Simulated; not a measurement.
# Optical response of a layer of Te2Pt

Wanted: the polarisability per area and the absorbance of a Te2Pt sheet.

Program: an electronic-structure code. Level of theory: DFT, PBE, plane-wave PAW, default files, scalar-relativistic, independent-particle optical response without local fields. Results are calculated unless marked as measured.

## Step 1: The structure

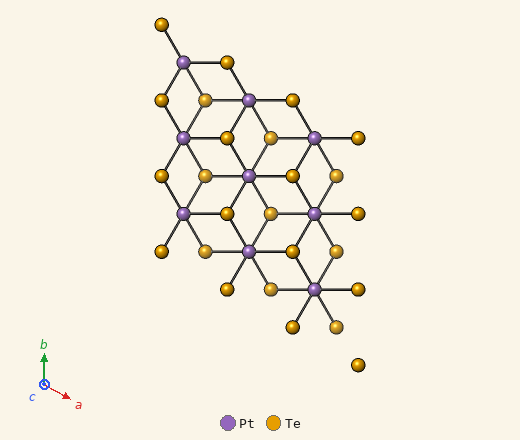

The starting structure, seen from above (platinum purple, tellurium orange). 3×3×1 cells are drawn. Bonds to atoms that aren't drawn are left out. Some periodic images of atoms are drawn too.

The cell holds 3 atoms: 1 Pt and 2 Te. Cell: a = 4.010 Å, b = 4.010 Å, c = 29.001 Å, α = 90.0°, β = 90.0°, γ = 120.0°. It derives from Te2Pt. One layer cut from layered Te2Pt. Vacuum lies along c. The height across the vacuum is the one that the program set for its solve, not the one typed.

## Step 2: Relaxation

Spectra hang on bond lengths, so the cell is first brought to its minimum.

This step: DFT, PBE, plane-wave PAW, default files, scalar-relativistic, relaxation.

The input, input.yaml:

```yaml
crystal:
  lattice:
    - [4.01, 0.0, 0.0]
    - [-2.005, 3.47276187, 0.0]
    - [0.0, 0.0, 18.6005]
  atoms:
    - { symbol: Pt, position: [0.33333333, 0.66666667, 0.5] }
    - { symbol: Te, position: [0.0, 0.0, 0.56990403] }
    - { symbol: Te, position: [0.66666667, 0.33333333, 0.43009597] }
  periodic: [true, true, false]
kpoints:
  mp_grid: { grid: [8, 8, 1] }
scf:
  occupations: { method: fermi_dirac, width: 0.05 }
hamiltonian:
  xc: pbe
  pseudopotentials: { kind: paw }
output:
  forces: true
  stress: true
relax:
  f_tol: 0.02
  max_steps: 50
  cell: {}
```

Started as:

```sh
$ dft run input.yaml --threads 4 --pin off --max-ram 8192MiB --backend cpu --events-out ev --progress --plain --runs-dir out
```

Numbers of over 12 decimals in the logs are rounded to 6 here.

The log of the run:

```text
Warning: crystal.periodic: the lattice vector that does not repeat stood 0.000° off the slab's normal, 18.601 Å along it as the deck builds it. The run solves the slab on a vector along the normal, 29.001 Å long, with every atom where it was (on the deck's vector they left 16.00 Å outside them, and the widest stretch free of ions among them is 1.30 Å). A fractional position that the run reports is one of the run's ce [...]
crystal.periodic: the lattice vector that does not repeat stood 0.000° off the slab's normal, 18.601 Å along it as the deck builds it. The run solves the slab on a vector along the normal, 29.001 Å long, with every atom where it was (on the deck's vector they left 16.00 Å outside them, and the widest stretch free of ions among them is 1.30 Å). A fractional position that the run reports is one of the run's cell, which [...]
Engine: dft, x86_64-unknown-linux-gnu
Pseudopotentials: kind: paw
Pseudopotential: Pt, paw, valence charge 18, recommended cutoff 420 eV (normal), Pt.paw
Pseudopotential: Te, paw, valence charge 16, recommended cutoff 420 eV (normal), Te.paw
Functional definition: PBE
  parameter kappa = 0.804
  parameter beta = 0.066725
  exchange = pbe_x(kappa = kappa, mu = beta*pi^2/3)
  correlation = pbe_c(beta = beta)
Crystal: 3 atoms, lattice volume = 403.861 Å³
Basis set: ecut = 420 eV, 7909 PW (Γ), exchange–correlation on 54×54×400 points (8 copies of the dense FFT grid, shifted against one another)
Bands: 30, of which v1, the nominal top of the filled ones, is band 25 counted from 1 (24 counted from 0)
Symmetry: 12 space group operations
Space group: P-3m1 (ITA 164), of the structure as read, at distance tolerance 7.4e-5 Å
k-points: 10 of 64
Non-local potential: Pt, projectors of the file, l = 0: 3, l = 1: 2, l = 2: 2, l = 3: 1
Non-local potential: Te, projectors of the file, l = 0: 2, l = 1: 2, l = 2: 2, l = 3: 2
PAW form: soft (Blöchl's): semilocal exchange-correlation on the pseudo side does not see the compensation charge
PAW one-centre angular grid: Pt, 590 points (default); XC on 64 Gauss nodes
PAW one-centre angular grid: Te, 590 points (default); XC on 64 Gauss nodes
Initial density: superposition of atomic densities (neutral atoms: chi_scale 0, normalization atom), corrected by the library's trained network
Initial wavefunctions: pseudopotential atomic-orbital guess
Functional: x = pbe(κ = 0.804, μ = 0.219515), c = pbe(β = 0.066725)
SCF iter   1: F=—  HF=-26483.918593 eV  |F-HF|=—  |Δ(HF+E_count)|=         —  Δρ=1.41e-3  dr2=9.21e-3  ethr=1.77e-3  ⟨swp⟩=16.1  Hψ=2203  notcnv=0
preconditioner: auto → Resta (q_TF=auto, 1.926 Å⁻¹)  ε∞=2.0  [insulator: Δε(μ)=0.871 eV  Ē_g=8.581 eV  σ=0.050 eV  W_gap=1.00  n_scr=58 (ndim 8)  ℏωp=8.7 eV  f_vac=0.772  D(μ)=0.00/eV (n_scr^D=0)  ε∞_Penn≈2.0  vacuum switching on, ρ_ref=5.3e-3 e/Å³]
SCF iter   2: F=—  HF=-26483.915572 eV  |F-HF|=—  |Δ(HF+E_count)|=   3.02e-3  Δρ=8.31e-4  dr2=5.91e-3  ethr=1.84e-5  ⟨swp⟩=3.7  Hψ=842  notcnv=0  defer=1
SCF iter   3: F=—  HF=-26483.914882 eV  |F-HF|=—  |Δ(HF+E_count)|=   6.90e-4  Δρ=3.63e-4  dr2=3.69e-4  ethr=1.18e-5  ⟨swp⟩=2.5  Hψ=450  notcnv=0  defer=1
SCF iter   4: F=—  HF=-26483.915227 eV  |F-HF|=—  |Δ(HF+E_count)|=   3.45e-4  Δρ=1.10e-4  dr2=2.75e-5  ethr=7.38e-7  ⟨swp⟩=3.0  Hψ=582  notcnv=0  defer=1
SCF iter   5: F=—  HF=-26483.915240 eV  |F-HF|=—  |Δ(HF+E_count)|=   1.26e-5  Δρ=2.40e-5  dr2=2.04e-6  ethr=5.50e-8  ⟨swp⟩=3.7  Hψ=684  notcnv=0  defer=1
SCF iter   6: F=-26483.915243 eV  HF=-26483.915243 eV  |F-HF|=1.14e-7  |Δ(HF+E_count)|=   2.70e-6  Δρ=4.31e-6  dr2=8.66e-8  ethr=2.00e-10  ⟨swp⟩=6.1  Hψ=1761  notcnv=0
SCF 1 converged in 6 iterations: F = -26483.915243 eV  dr2 = 8.66e-8
  greatest PAW one-centre occupation: 1.000 electrons in one spin orbital (limit 2), on the Pt atom at site 0 (counted from 0), in its partial waves of l = 0
relax step   1: F+E_penalty+E_count = -26483.91524278 eV  Δ(F+E_penalty+E_count) = +0.000e0 eV  max|allowed force component| = 1.115e0 eV/Å  Δτ_max = 0.0000 Å  P = +3.051 N/m  Ω = 403.861 Å³  fix = [c, alpha, beta]  reactions: c +0.000 N/m  (6 SCF iters, dr2 threshold 1.00e-7 eV, accepted)
Crystal: 3 atoms, lattice volume = 407.877 Å³
Basis set: ecut = 420 eV, 8017 PW (Γ), exchange–correlation on 54×54×400 points (8 copies of the dense FFT grid, shifted against one another)
Initial density: handed on by an earlier stage of this run
Initial wavefunctions: those handed on with the density
iter 1 solved again at ethr=1.26e-4 eV; its pass at ethr=3.10e-3 eV (dr2=6.29e-2 eV) is discarded
SCF iter   1: F=—  HF=-26483.914404 eV  |F-HF|=—  |Δ(HF+E_count)|=         —  Δρ=4.59e-3  dr2=6.59e-2  ethr=1.26e-4  ⟨swp⟩=2.3  Hψ=2199  notcnv=0
preconditioner: auto → Resta (q_TF=auto, 1.923 Å⁻¹)  ε∞=2.2  [insulator: Δε(μ)=0.497 eV  Ē_g=7.942 eV  σ=0.050 eV  W_gap=0.98  n_scr=58 (ndim 8)  ℏωp=8.6 eV  f_vac=0.757  D(μ)=0.03/eV (n_scr^D=0)  ε∞_Penn≈2.2  vacuum switching on, ρ_ref=4.6e-3 e/Å³]
SCF iter   2: F=—  HF=-26483.907168 eV  |F-HF|=—  |Δ(HF+E_count)|=   7.24e-3  Δρ=2.72e-3  dr2=2.38e-2  ethr=1.26e-4  ⟨swp⟩=4.1  Hψ=682  notcnv=0
SCF iter   3: F=—  HF=-26483.908071 eV  |F-HF|=—  |Δ(HF+E_count)|=   9.03e-4  Δρ=1.73e-3  dr2=1.80e-2  ethr=4.75e-5  ⟨swp⟩=2.8  Hψ=459  notcnv=0
SCF iter   4: F=—  HF=-26483.906087 eV  |F-HF|=—  |Δ(HF+E_count)|=   1.98e-3  Δρ=4.28e-4  dr2=7.08e-4  ethr=3.59e-5  ⟨swp⟩=2.9  Hψ=537  notcnv=0  defer=1
SCF iter   5: F=—  HF=-26483.906101 eV  |F-HF|=—  |Δ(HF+E_count)|=   1.41e-5  Δρ=1.09e-4  dr2=4.71e-5  ethr=1.42e-6  ⟨swp⟩=3.0  Hψ=511  notcnv=0  defer=1
SCF iter   6: F=—  HF=-26483.906079 eV  |F-HF|=—  |Δ(HF+E_count)|=   2.23e-5  Δρ=2.59e-5  dr2=3.41e-6  ethr=9.41e-8  ⟨swp⟩=3.2  Hψ=520  notcnv=0  defer=1
SCF iter   7: F=-26483.906080 eV  HF=-26483.906080 eV  |F-HF|=1.27e-7  |Δ(HF+E_count)|=   1.18e-6  Δρ=5.17e-6  dr2=1.04e-7  ethr=6.00e-10  ⟨swp⟩=5.7  Hψ=1647  notcnv=0
SCF 2 converged in 7 iterations: F = -26483.906080 eV  dr2 = 1.04e-7
relax step   2: F+E_penalty+E_count = -26483.90608006 eV  Δ(F+E_penalty+E_count) = +9.163e-3 eV  max|allowed force component| = 1.010e0 eV/Å  Δτ_max = 0.1949 Å  P = -2.431 N/m  Ω = 407.877 Å³  energy of the carried Pulay correction = -1.930e-4 eV  fix = [c, alpha, beta]  (7 SCF iters, dr2 threshold 3.00e-7 eV, rejected (line search))
Crystal: 3 atoms, lattice volume = 406.912 Å³
Basis set: ecut = 420 eV, 8005 PW (Γ), exchange–correlation on 54×54×400 points (8 copies of the dense FFT grid, shifted against one another)
iter 1 solved again at ethr=3.84e-5 eV; its pass at ethr=3.10e-3 eV (dr2=1.92e-2 eV) is discarded
SCF iter   1: F=—  HF=-26484.022632 eV  |F-HF|=—  |Δ(HF+E_count)|=         —  Δρ=2.32e-3  dr2=1.49e-2  ethr=3.84e-5  ⟨swp⟩=2.4  Hψ=1820  notcnv=0
preconditioner: auto → Resta (q_TF=auto, 1.924 Å⁻¹)  ε∞=2.1  [insulator: Δε(μ)=0.771 eV  Ē_g=8.191 eV  σ=0.050 eV  W_gap=1.00  n_scr=58 (ndim 8)  ℏωp=8.6 eV  f_vac=0.767  D(μ)=0.00/eV (n_scr^D=0)  ε∞_Penn≈2.1  vacuum switching on, ρ_ref=4.9e-3 e/Å³]
SCF iter   2: F=—  HF=-26484.020205 eV  |F-HF|=—  |Δ(HF+E_count)|=   2.43e-3  Δρ=1.29e-3  dr2=4.03e-3  ethr=2.99e-5  ⟨swp⟩=3.6  Hψ=577  notcnv=0
SCF iter   3: F=—  HF=-26484.020291 eV  |F-HF|=—  |Δ(HF+E_count)|=   8.56e-5  Δρ=7.15e-4  dr2=2.79e-3  ethr=8.06e-6  ⟨swp⟩=2.4  Hψ=418  notcnv=0
SCF iter   4: F=—  HF=-26484.019952 eV  |F-HF|=—  |Δ(HF+E_count)|=   3.39e-4  Δρ=1.69e-4  dr2=1.31e-4  ethr=5.58e-6  ⟨swp⟩=2.8  Hψ=464  notcnv=0
SCF iter   5: F=—  HF=-26484.019957 eV  |F-HF|=—  |Δ(HF+E_count)|=   5.27e-6  Δρ=4.39e-5  dr2=5.50e-6  ethr=2.62e-7  ⟨swp⟩=3.2  Hψ=553  notcnv=0
SCF iter   6: F=—  HF=-26484.019976 eV  |F-HF|=—  |Δ(HF+E_count)|=   1.87e-5  Δρ=6.96e-6  dr2=2.90e-7  ethr=1.10e-8  ⟨swp⟩=3.6  Hψ=653  notcnv=0
SCF iter   7: F=—  HF=-26484.019938 eV  |F-HF|=—  |Δ(HF+E_count)|=   3.74e-5  Δρ=2.71e-6  dr2=3.36e-8  ethr=5.81e-10  ⟨swp⟩=3.6  Hψ=691  notcnv=0
SCF iter   8: F=—  HF=-26484.019939 eV  |F-HF|=—  |Δ(HF+E_count)|=   1.34e-8  Δρ=4.08e-7  dr2=6.87e-10  ethr=6.73e-11  ⟨swp⟩=2.9  Hψ=587  notcnv=0
SCF iter   9: F=-26484.019939 eV  HF=-26484.019939 eV  |F-HF|=8.00e-11  |Δ(HF+E_count)|=   1.66e-9  Δρ=5.52e-8  dr2=1.13e-11  ethr=1.00e-12  ⟨swp⟩=8.2  Hψ=2210  notcnv=0
SCF 3 converged in 9 iterations: F = -26484.019939 eV  dr2 = 1.13e-11
relax step   3: F+E_penalty+E_count = -26484.01993850 eV  Δ(F+E_penalty+E_count) = -1.047e-1 eV  max|allowed force component| = 6.842e-2 eV/Å  Δτ_max = 0.0954 Å  P = -0.211 N/m  Ω = 406.912 Å³  energy of the carried Pulay correction = -1.468e-4 eV  fix = [c, alpha, beta]  reactions: c -0.000 N/m  (9 SCF iters, accepted)
[...]
relax step   4: F+E_penalty+E_count = -26484.02042487 eV  Δ(F+E_penalty+E_count) = -4.864e-4 eV  max|allowed force component| = 6.444e-3 eV/Å  Δτ_max = 0.0051 Å  P = -0.032 N/m  Ω = 406.589 Å³  energy of the carried Pulay correction = -1.313e-4 eV  fix = [c, alpha, beta]  reactions: c -0.000 N/m  (5 SCF iters, dr2 threshold 2.93e-7 eV, accepted)
Initial wavefunctions: pseudopotential atomic-orbital guess (no wavefunctions were taken with the density)
iter 1 solved again at ethr=7.20e-7 eV; its pass at ethr=3.10e-3 eV (dr2=3.60e-4 eV) is discarded
SCF iter   1: F=—  HF=-26484.018979 eV  |F-HF|=—  |Δ(HF+E_count)|=         —  Δρ=4.94e-5  dr2=2.83e-7  ethr=7.20e-7  ⟨swp⟩=6.8  Hψ=3256  notcnv=0
eigensolver tolerance schedule: the retry pair's looser diagonalisation over-reported the residual by 1272.22 of it (diagonalisation noise at 0.42 of the residual, at the tolerance the schedule requests for it); recorded, not acted on — ethr = c·dr2/N_el stays at c = 1.0e-1
preconditioner: auto → Resta (q_TF=auto, 1.924 Å⁻¹)  ε∞=2.1  [insulator: Δε(μ)=0.792 eV  Ē_g=8.227 eV  σ=0.050 eV  W_gap=1.00  n_scr=58 (ndim 8)  ℏωp=8.6 eV  f_vac=0.766  D(μ)=0.00/eV (n_scr^D=0)  ε∞_Penn≈2.1  vacuum switching on, ρ_ref=4.9e-3 e/Å³]
SCF iter   2: F=—  HF=-26484.019962 eV  |F-HF|=—  |Δ(HF+E_count)|=   9.83e-4  Δρ=2.47e-5  dr2=9.83e-8  ethr=5.65e-10  ⟨swp⟩=5.0  Hψ=980  notcnv=0
SCF iter   3: F=—  HF=-26484.020402 eV  |F-HF|=—  |Δ(HF+E_count)|=   4.40e-4  Δρ=9.92e-6  dr2=8.38e-8  ethr=1.97e-10  ⟨swp⟩=3.8  Hψ=557  notcnv=0
SCF iter   4: F=—  HF=-26484.020535 eV  |F-HF|=—  |Δ(HF+E_count)|=   1.33e-4  Δρ=1.64e-6  dr2=1.23e-9  ethr=1.68e-10  ⟨swp⟩=3.2  Hψ=473  notcnv=0
SCF iter   5: F=—  HF=-26484.020547 eV  |F-HF|=—  |Δ(HF+E_count)|=   1.14e-5  Δρ=1.88e-7  dr2=2.56e-10  ethr=2.46e-12  ⟨swp⟩=4.9  Hψ=762  notcnv=0
SCF iter   6: F=—  HF=-26484.020547 eV  |F-HF|=—  |Δ(HF+E_count)|=   1.37e-7  Δρ=6.02e-8  dr2=4.01e-11  ethr=1.00e-12  ⟨swp⟩=2.6  Hψ=403  notcnv=0
SCF iter   7: F=-26484.020547 eV  HF=-26484.020547 eV  |F-HF|=1.43e-8  |Δ(HF+E_count)|=   3.85e-9  Δρ=2.11e-8  dr2=1.93e-12  ethr=1.00e-12  ⟨swp⟩=9.8  Hψ=1724  notcnv=0
SCF 5 converged in 7 iterations: F = -26484.020547 eV  dr2 = 1.93e-12
relax step   5: F+E_penalty+E_count = -26484.02054678 eV  Δ(F+E_penalty+E_count) = -1.219e-4 eV  max|allowed force component| = 6.496e-3 eV/Å  Δτ_max = 0.0000 Å  P = -0.033 N/m  Ω = 406.589 Å³  fix = [c, alpha, beta]  reactions: c -0.000 N/m  stress off target by 3.32e-2 N/m on what of the cell is left free  SCF on the basis re-selected at this cell (its energy is not comparable with the rows above)  (7 SCF iters)
basis re-selected at this cell: Δ(F+E_penalty+E_count) = -1.219e-4 eV, ΔP = -0.001 N/m vs the last step (what re-selecting the basis moved, of the pressure what is left beyond the Pulay correction that the steps carried, after the strain that the cell walked since its last selection, with what the two solves' SCF thresholds leave and, on support functions, any second-order correction that the steps lacked; it is no m [...]
SCF converged after 7 iterations
Free energy (F): -26484.020547 eV
Harris-Foulkes:  -26484.020547 eV  (|F-HF|=1.43e-8)
Internal energy: -26484.020493 eV  (E = F + TS)
E sigma→0 (E₀):  -26484.020520 eV
Entropy (-TS):   -0.000054 eV (-0.018 meV/atom)
Fermi energy:    -4.412604 eV
--- Per-component energies (eV) ---
  E_band       = -1593.250179
  E_kinetic    = 998.393048
  E_local      = -98866.085852  (includes V_loc(G=0)·N_el)
  E_nonlocal   = -421.763796
  E_hartree    = 49128.210770
  E_xc         = -510.136245
  E_vxc        = -510.746963  (∫ρ·V_xc dr)
  E_paw        = -18779.163982  (= ΣΔE_a)
  E_vpaw       = -1049.468284  (= ΣTr[D̂ρ^β])
  E_aug_tail   = -0.000139  (compensation charges beyond the density's cutoff)
  E_ewald      = 41966.525703
  E_smearing   = -0.000054  (= −TS)
  E_closure    = 0.000000  (closes the sum)
  Σ components = -26484.020547   (vs F -26484.020547, Δ=0.00e0)
--- Forces (eV/Å), atoms counted from 1 ---
  atom   1  Pt    -0.00000000    -0.00000000     0.00000000
  atom   2  Te     0.00000000    -0.00000000    -0.00649558
  atom   3  Te    -0.00000000     0.00000000     0.00649558
  max |Σ_I F_I| component: 1.73e-18 eV/Å
--- 2D stress c σ (N/m, compression-positive) ---
       -0.033237      -0.000000       0.000000
       -0.000000      -0.033237       0.000000
        0.000000       0.000000      -0.000000
  P = ½ c Tr σ = -0.0332 N/m
--- Relaxed structure (4 steps of the walk, 3 accepted, 1 SCFs on fresh bases) ---
  F+E_penalty+E_count = -26484.02054678 eV   max|allowed force component| = 6.496e-3 eV/Å   (the final SCF, on the basis selected at the relaxed cell)
  cell:  # Å, volume = 406.5888 Å³
    - [4.023518, 0, 0]
    - [-2.011759, 3.484468, 0]
    - [0, 0, 29.00099964006]
  atoms:
    - { symbol: Pt, position: [0.333333, 0.666667, 0.320687] }
    - { symbol: Te, position: [4.809162003711655e-19, 9.618324007423307e-19, 0.368634] }
    - { symbol: Te, position: [0.666667, 0.333333, 0.272740] }
```

Elapsed: 10 s, on 4 threads of Intel Xeon 6975P-C (Granite Rapids), shared host; peak memory 0.78 GiB; 29 s of CPU time.

With the open boundary the program solves in a cell lengthened to 29.0 Å along the normal; volumes below are of that cell.

Relaxation path:

```csv
step,energy less that of the first step (eV),largest force component (eV/Å),volume (Å³)
1,0.0000,1.1150,403.86
2,0.0092,1.0096,407.88
3,-0.1047,0.0684,406.91
4,-0.1052,0.0064,406.59
5*,-0.1053,0.0065,406.59
```

Relaxation steps marked * repeat the geometry before them on a plane-wave basis chosen anew for their cell, so energy and pressure can jump there. Relaxation step 2 was tried and not accepted.

The run keeps the 12 symmetry operations that it works with, so distortions that break them were not tested.

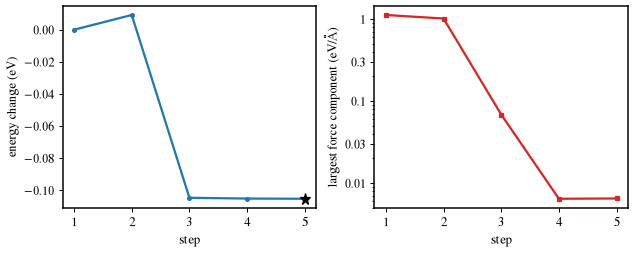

Energy and largest force along the relaxation. Stars mark steps on a basis chosen anew.

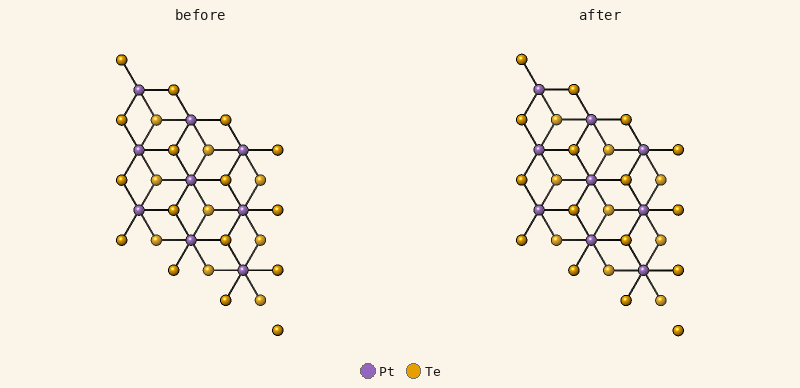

Before and after, at one scale. Bonds to atoms that aren't drawn are left out.

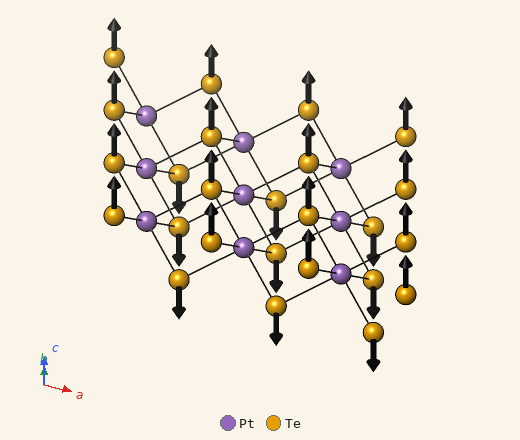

Displacements in the relaxation, exaggerated, measured against the changing cell; the longest in the cell stands for 0.09 Å. Bonds to atoms that aren't drawn are left out. 3×3×1 cells are drawn. Some periodic images of atoms are drawn too.

```csv
cell as run,before,after,change
a (Å),4.010,4.024,+0.3 %
b (Å),4.010,4.024,+0.3 %
```

The atoms that moved most (Å, along periodic axes as changes of fractional coordinates times the final cell, across vacuum about the mean position):

```csv
atom,dx,dy,dz,length
Te2,0.000,0.000,0.090,0.090
Te3,0.000,0.000,-0.090,0.090
```

Final coordinates:

```cif
data_structure
_symmetry_space_group_name_H-M 'P 1'
_symmetry_Int_Tables_number 1
_cell_length_a 4.0235
_cell_length_b 4.0235
_cell_length_c 29.0010
_cell_angle_alpha 90.000
_cell_angle_beta 90.000
_cell_angle_gamma 120.000
_cell_volume 406.59
loop_
_atom_site_label
_atom_site_type_symbol
_atom_site_fract_x
_atom_site_fract_y
_atom_site_fract_z
_atom_site_occupancy
Pt1 Pt 0.33333 0.66667 0.32069 1
Te2 Te 0.00000 0.00000 0.36863 1
Te3 Te 0.66667 0.33333 0.27274 1
```

The relaxation ends with a largest force component of 0.0065 eV/Å.

[end of part 1 of 2]

[Logs are printed without paths, hosts, clocks, repeated set-up lines and the standing remarks that a program may print on its own settings, such as how far it seeks lower states.]

[Hosts, paths, dates, database ids (printed as entryN), source tags and the programs' standing remarks are cut or masked in the printed files.]
